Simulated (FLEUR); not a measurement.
# A series of single points on ZrB2

System: ZrB2 (P6/mmm, 3 atoms in the cell).
Method: Kohn-Sham DFT of a periodic cell, PBEsol, all-electron, no spin polarisation (FLEUR MaX-R8.1 (later development tree)).

The 7 runs differ only in the geometry, by an even scaling of the cell at fixed fractional positions. The structure derives from an entry of the Crystallography Open Database.

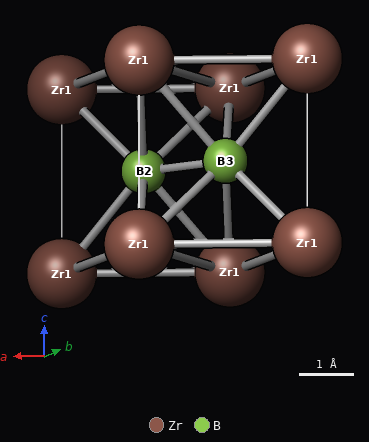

Figure 1. The structure of run 4 (ball-and-stick view of the cell of the calculation, seen at an oblique angle; atoms are numbered from 1 in the order of the input). An atom can appear more than once, as a periodic image.

## Input of run 4
```
<?xml version="1.0" encoding="UTF-8" standalone="no"?>
<fleurInput fleurInputVersion="0.39">
   <comment>
      ZrB2                                                                                                
   </comment>
   <calculationSetup>
      <cutoffs Kmax="4.65" Gmax="14.4" GmaxXC="14.4" numbands="0"/>
      <scfLoop itmax="60" minDistance="0.00001" maxIterBroyd="15" imix="Anderson" alpha="0.05" precondParam="0.0" spinf="2.0" sdNocoIR="T"/>
      <coreElectrons ctail="T" frcor="F" kcrel="0" coretail_lmax="0"/>
      <xcFunctional name="PBEs" relativisticCorrections="F"/>
      <magnetism jspins="1"/>
      <soc l_soc="F" theta="0.0" phi="0.0" spav="F"/>
      <expertModes spex="0" secvar="F"/>
      <geometryOptimization l_f="T" forcealpha="1.0" forcemix="BFGS" epsdisp="0.0005" epsforce="0.0002"/>
      <ldaU l_linMix="F" mixParam="0.05" spinf="1.0"/>
   </calculationSetup>
   <cell>
      <bzIntegration valenceElectrons="18.0" mode="hist" fermiSmearingEnergy="0.00183747">
         <kPointListSelection listName="default-1"/>
         <!-- k-points included here -->
         <xi:include xmlns:xi="http://www.w3.org/2001/XInclude" href="kpts.xml"> </xi:include>
      </bzIntegration>
      <!-- symmetry operations included here -->
      <xi:include xmlns:xi="http://www.w3.org/2001/XInclude" href="sym.xml"> </xi:include>
      <bulkLattice scale="1.0">
         <bravaisMatrix>
            <row-1>    5.9904318149819993     0.0000000000000000     0.0000000000000000</row-1>
            <row-2>   -2.9952159074909996     5.1878661314192263     0.0000000000000000</row-2>
            <row-3>    0.0000000000000000     0.0000000000000000     6.6764023982117990</row-3>
         </bravaisMatrix>
      </bulkLattice>
   </cell>
   <atomSpecies>
      <species name="Zirconium (Zr)" element="Zr" atomicNumber="40">
         <mtSphere radius="2.66" gridPoints="879" logIncrement="0.015"/>
         <atomicCutoffs lmax="10" lnonsphr="10"/>
         <electronConfig flipSpins="F">
            <coreConfig>(1s1/2) (2s1/2) (2p1/2) (2p3/2) (3s1/2) (3p1/2) (3p3/2) (3d3/2) (3d5/2)</coreConfig>
            <valenceConfig>(4s1/2) (4p1/2) (4p3/2) (5s1/2) (4d3/2) (4d5/2)</valenceConfig>
            <stateOccupation state="(4d3/2)" spinUp="0.400000" spinDown="0.400000"/>
            <stateOccupation state="(4d5/2)" spinUp="0.600000" spinDown="0.600000"/>
         </electronConfig>
         <energyParameters s="5" p="5" d="4" f="4"/>
         <lo type="SCLO" l="0" n="4" eDeriv="0"/>
         <lo type="SCLO" l="1" n="4" eDeriv="0"/>
         <lo type="SCLO" l="1" n="4" eDeriv="1"/>
         <lo type="SCLO" l="2" n="4" eDeriv="2"/>
         <lo type="SCLO" l="3" n="4" eDeriv="2"/>
      </species>
      <species name="Boron (B)" element="B" atomicNumber="5">
         <mtSphere radius="1.55" gridPoints="529" logIncrement="0.019"/>
         <atomicCutoffs lmax="8" lnonsphr="8"/>
         <electronConfig flipSpins="F">
            <coreConfig>(1s1/2)</coreConfig>
            <valenceConfig>(2s1/2) (2p1/2) (2p3/2)</valenceConfig>
            <stateOccupation state="(2p1/2)" spinUp="0.166667" spinDown="0.166667"/>
            <stateOccupation state="(2p3/2)" spinUp="0.333333" spinDown="0.333333"/>
         </electronConfig>
         <energyParameters s="2" p="2" d="3" f="4"/>
         <lo type="SCLO" l="0" n="2" eDeriv="2"/>
         <lo type="SCLO" l="1" n="2" eDeriv="2"/>
         <lo type="SCLO" l="2" n="3" eDeriv="2"/>
      </species>
   </atomSpecies>
   <atomGroups>
      <atomGroup species="Zirconium (Zr)">
         <relPos label="                   1">.0000000000 .0000000000 .0000000000</relPos>
         <force calculate="T" relaxXYZ="TTT"/>
      </atomGroup>
      <atomGroup species="Boron (B)">
         <relPos label="                   2">-1.000/3.000 1.000/3.000 1.000/2.000</relPos>
         <relPos label="                   3">1.000/3.000 -1.000/3.000 1.000/2.000</relPos>
         <force calculate="T" relaxXYZ="TTT"/>
      </atomGroup>
   </atomGroups>
   <output dos="F" band="F" slice="F">
      <checks vchk="F" cdinf="F"/>
      <bandDOS minEnergy="-.5*Htr" maxEnergy="0.5*Htr" sigma="0.015" storeEVData="T"/>
      <vacuumDOS vacdos="F" integ="F" star="F" nstars="0" locx1="0.0" locy1="0.0" locx2="0.0" locy2="0.0" nstm="0" tworkf="0.0"/>
      <unfoldingBand unfoldBand="F" supercellX="1" supercellY="1" supercellZ="1"/>
      <plotting iplot="0" polar="F">
         <plot TwoD="T" vec1="  1.0  0.0  0.0" vec2="  0.0  1.0  0.0" vec3="  0.0  0.0  1.0" zero="  0.0  0.0  0.0" file="plot"/>
      </plotting>
      <chargeDensitySlicing numkpt="0" minEigenval="0.0" maxEigenval="0.0" nnne="0" pallst="F"/>
      <specialOutput eonly="F"/>
      <moessbauerParams electricFieldGradient="T" isomerShift="T" coreHyperfine="T" valenceHyperfine="T"/>
      <magneticCircularDichroism mcd="F" energyLo="-10.0" energyUp="0.0"/>
   </output>
  <!-- We include the file relax.xml here to enable relaxations (see documentation) -->
  <xi:include xmlns:xi="http://www.w3.org/2001/XInclude" href="relax.xml"> <xi:fallback/> </xi:include>
</fleurInput>
```

Command:
```bash
inpgen -f crystal.txt -profile fastHighL; mpirun -n 4 fleur_MPI -pe_per_kpt 1
```

Run 2 has the same physical settings and fractional positions; its lattice vectors (Å) are:
```
   3.127157    0.000000    0.000000
  -1.563578    2.708197    0.000000
   0.000000    0.000000    3.485251
```

## Results, with one run withheld

| run | volume per atom (Å³) | free energy per atom, from the lowest run given (meV) |
| --- | --- | --- |
| 1 | 9.634 | 16.48 |
| 2 | 9.839 | ? |
| 3 | 10.044 | 0.00 |
| 4 | 10.249 | 2.05 |
| 5 | 10.454 | 10.12 |
| 6 | 10.659 | 23.63 |
| 7 | 10.864 | 42.05 |

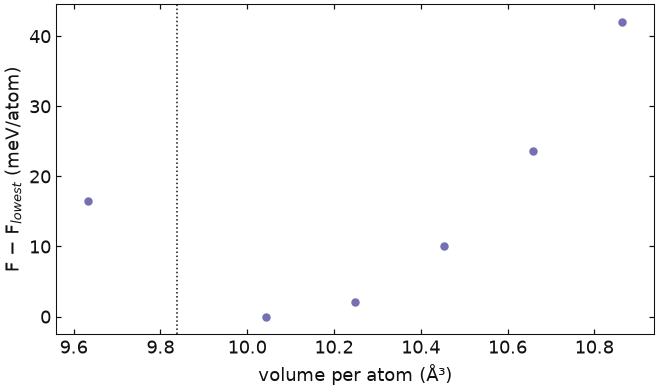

Figure 2. Free energy per atom of the runs given; the dotted line marks run 2.

What should run 2 give?

A cubic polynomial in V^(−2/3) (the Birch–Murnaghan form), fitted to the 6 runs given, misses them by at most 0.01 meV per atom. With x = V^(−2/3) − 0.21119 Å⁻², it reads F = 3.6424 − 2406.2 x + 3.8659e+05 x² − 81173 x³ (meV per atom). At run 2 it gives 4.57 meV per atom, and the run itself gives 4.57. The fit has its minimum at 10.080 Å³ per atom, where V d²F/dV² gives 250 GPa. Cell shape and fractional positions are held, so this is the stiffness under even scaling; the relaxed bulk modulus wasn't computed.

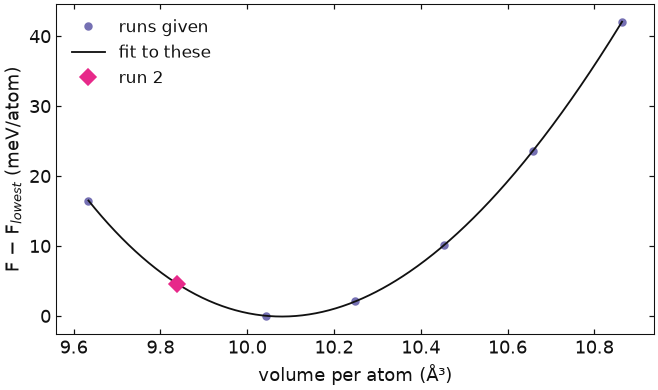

Figure 3. The fit and the withheld run.

## End of the output (run 2)
```
[...]

 Iteration:     8   Distance:       0.02172119 me/bohr^3
Nuclear radius smaller than smallest radial mesh point for atom type 2 -- skipping its core isomer shift
Nuclear radius smaller than smallest radial mesh point for atom type 2 -- skipping its isomer shift

 Iteration:     9   Distance:       0.02070142 me/bohr^3
Nuclear radius smaller than smallest radial mesh point for atom type 2 -- skipping its core isomer shift
Nuclear radius smaller than smallest radial mesh point for atom type 2 -- skipping its isomer shift

 Iteration:    10   Distance:       0.00171896 me/bohr^3
Nuclear radius smaller than smallest radial mesh point for atom type 2 -- skipping its core isomer shift
Nuclear radius smaller than smallest radial mesh point for atom type 2 -- skipping its isomer shift

 Iteration:    11   Distance:       0.00042455 me/bohr^3
Nuclear radius smaller than smallest radial mesh point for atom type 2 -- skipping its core isomer shift
Nuclear radius smaller than smallest radial mesh point for atom type 2 -- skipping its isomer shift

 Iteration:    12   Distance:       0.00030347 me/bohr^3
Nuclear radius smaller than smallest radial mesh point for atom type 2 -- skipping its core isomer shift
Nuclear radius smaller than smallest radial mesh point for atom type 2 -- skipping its isomer shift

 Iteration:    13   Distance:       0.00001486 me/bohr^3
Nuclear radius smaller than smallest radial mesh point for atom type 2 -- skipping its core isomer shift
Nuclear radius smaller than smallest radial mesh point for atom type 2 -- skipping its isomer shift

 Iteration:    14   Distance:       0.00001442 me/bohr^3
Nuclear radius smaller than smallest radial mesh point for atom type 2 -- skipping its core isomer shift
Nuclear radius smaller than smallest radial mesh point for atom type 2 -- skipping its isomer shift

 Iteration:    15   Distance:       0.00000057 me/bohr^3

 ********************************************************************
 Run finished successfully
 Stop message:
   all done
 ********************************************************************
```

Wall-clock times with 3 atoms in the input: PBEsol equation of state (6 runs), 21 to 24 s each; PBEsol single point, 34 s. They ran on 4 MPI ranks of Arm Neoverse V1. Each time covers all that its run computed. The hosts were shared, so the times are rough.
